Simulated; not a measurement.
# Charge states of V_Cl in AlClO

A Cl vacancy (V_Cl) in AlClO (Pmmn), in a supercell of 96 atoms. The energies are PBEsol results of an electronic-structure code. Formation energies are given with chemical potentials of the pure elements. For Cl this is the Cl-rich limit, where the defect costs the most; other conditions shift all charge states alike. The solid line is the lowest formation energy, dotted lines continue each charge state, and the slope is the charge.

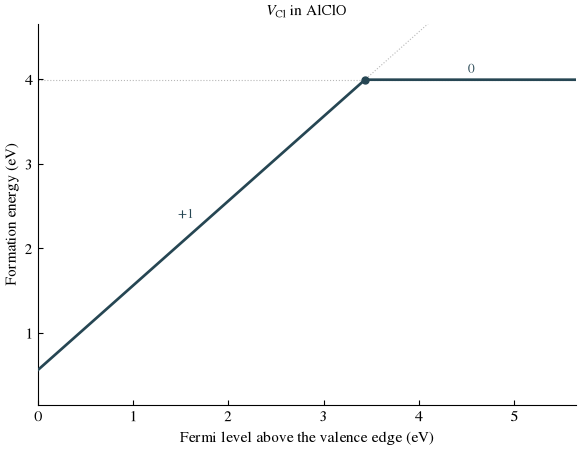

As the Fermi level rises through the gap, the lowest state goes +1 → 0. The transition level is ε(+1/0) = 3.43 eV above the valence edge.

| charge state | formation energy at the valence edge (eV) | at the conduction edge (eV) |
| --- | --- | --- |
| +1 | 0.56 | 6.21 |
| 0 | 3.99 | 3.99 |

Charge states from +1 to 0 were run. The corrections for finite cell size reach 0.08 eV. The gap of 5.65 eV is that of PBEsol, which is as a rule too small; with a hybrid functional levels can move by an eV or more too. Whether AlClO takes this structure at room conditions isn't tested here.

Values given without a source come from calculations.

Wall times in the study that this comes from, which may hold more runs than are used here, all on 4 threads of Arm Neoverse V1, shared host:

| run | level | formula | atoms | charge | k-mesh | cutoff | wall time |
| --- | --- | --- | --- | --- | --- | --- | --- |
| relaxation of atoms | PBEsol | Al32Cl31O32 | 95 | +1 | 1×1×1 | 420 eV | 2.5 min |
| relaxation of atoms | PBEsol, spin-polarised | Al32Cl31O32 | 95 | 0 | 1×1×1 | 420 eV | 2.5 min |
| relaxation of atoms | PBEsol | AlClO | 12 | 0 | 2×2×2 | 420 eV | 2.5 s |
| SCF, from a saved state | PBEsol | Al32Cl31O32 | 95 | +1 | 1×1×1 | 420 eV | 13 s |
| SCF, from a saved state | PBEsol, spin-polarised | Al32Cl31O32 | 95 | 0 | 1×1×1 | 420 eV | 57 s |
| SCF and fields at the nuclei, from a saved state | PBEsol, spin-polarised | Al32Cl31O32 | 95 | 0 | 1×1×1 | 420 eV | 36 s |
| SCF | PBEsol | AlClO | 12 | 0 | 2×2×2 | 420 eV | 1.2 s |
| SCF and bands | PBEsol | AlClO | 6 | 0 | 9×8×4 | 420 eV | 7.9 s |
| place-levels (post-processing) | PBEsol | Al32Cl31O32 | 95 | 0 | – | – | 0.28 s |

Each time is that of one step. Some steps read the files of earlier runs, which need not all be listed here.
